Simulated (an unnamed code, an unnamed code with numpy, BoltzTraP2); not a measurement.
## Ca2AsI: Seebeck coefficient, 600 K against p-type doping, fitted and tested on a withheld row

System: Ca2AsI, 2 Ca, 1 As and 1 I in the cell, space group R-3m. Cell as run: a = 7.614, b = 7.614, c = 7.614 Å, angles 32.5, 32.5, 32.5°, 4 atoms. From the study “Band extrema and thermoelectric coefficients of Ca2AsI”.

Method: DFT LDA, scalar-relativistic, plane waves, PAW (unnamed code). Settings shared by all rows: cutoff 420 eV. Semilocal functionals usually give gaps that are too small, and light masses that are too light along with them. Spin–orbit coupling is left out, which can shift and split bands of the heavier elements.

Boltzmann transport in rigid bands with a constant relaxation time, without phonon drag. Mean of the diagonal.

Computed values, one withheld:

```csv
p-type doping (cm⁻³),"Seebeck coefficient, 600 K (μV/K)"
1.000e17,?
1.000e18,690.2
3.000e18,595.6
1.000e19,492.3
3.000e19,398.8
1.000e20,299.0
3.000e20,214.4
1.000e21,136.2
```

Q: Choose a law, fit it, and give the withheld Seebeck coefficient, 600 K (p-type doping = 1.000e17 cm⁻³).

**Law.** For a non-degenerate semiconductor the Seebeck coefficient moves by (k/e) ln 10 = 198 μV/K for each decade of carriers, a straight line in log10 n. Only rows with |S| over 200 μV/K (a picked bound, near the onset of degeneracy) and past any maximum of |S| are used. In symbols, S = c0 + c1 log10 n, with Seebeck coefficient, 600 K in μV/K.

**Fit.** Least squares on 6 rows: the means are 19.2385 for log10 n and 448.383 for the value; the sums about the means are Sxx = 4.34129 and Sxy = -837.439. So c1 = Sxy/Sxx = -192.901 and c0 = 448.383 − c1 × 19.2385 = 4159.51.

```csv
p-type doping (cm⁻³),log10 n,computed,fit,computed − fit
1.000e18,18,690.2,687.29,2.91
3.000e18,18.477,595.6,595.28,0.32
1.000e19,19,492.3,494.39,-2.09
3.000e19,19.477,398.8,402.38,-3.58
1.000e20,20,299.0,301.49,-2.49
3.000e20,20.477,214.4,209.48,4.92
```

The slope is -193 μV/K a decade, 97 % of the non-degenerate 198.

**Prediction.** At p-type doping = 1.000e17 cm⁻³, log10 n = 17, so the law predicts 880.19 μV/K. The computed value is 887.3 μV/K, 7.11 above the prediction (0.8 % of it). The row lies beyond the fitted rows, so this is an extrapolation. The miss is 2.3 times the rms residual of the fit, 3.06.

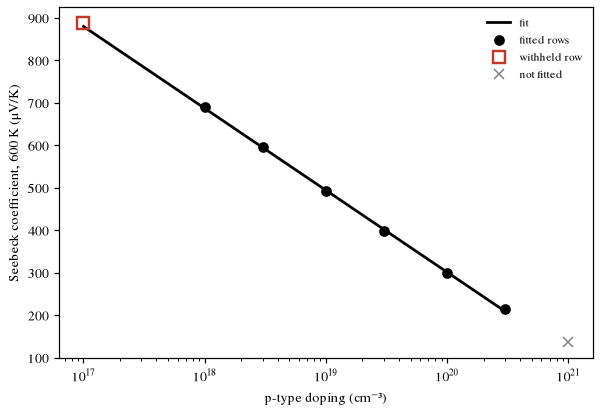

The rows, the fitted law and the withheld row.

Wall times in the study that this comes from, which may hold more runs than are used here (unnamed code, LDA, Ca2AsI, 4 atoms, cutoff 420 eV), all on 2 threads of Intel Xeon Platinum 8375C at 2.90GHz (Ice Lake), shared host:

| run | k-mesh | dense mesh | runs | wall time |
| --- | --- | --- | --- | --- |
| SCF | 6×6×6 | – | 1 | 3.6 s |
| cell relaxation | 9×9×9 | – | 3 | 12 to 45 s each |
| SCF, dense-mesh levels and bands, from a saved state | 9×9×9 | 18×18×18 | 1 | 28 s |
| SCF and states at listed k-points, from a saved state | 9×9×9 | – | 1 | 9.2 s |

[Launcher and loader lines and one remark on files are left out of these logs.]

[Logs are printed without paths, hosts, clocks, repeated set-up lines and the standing remarks that a program may print on its own settings, such as how far it seeks lower states.]

[Hosts, paths, dates, database ids (printed as entryN), source tags and the programs' standing remarks are cut or masked in the printed files.]
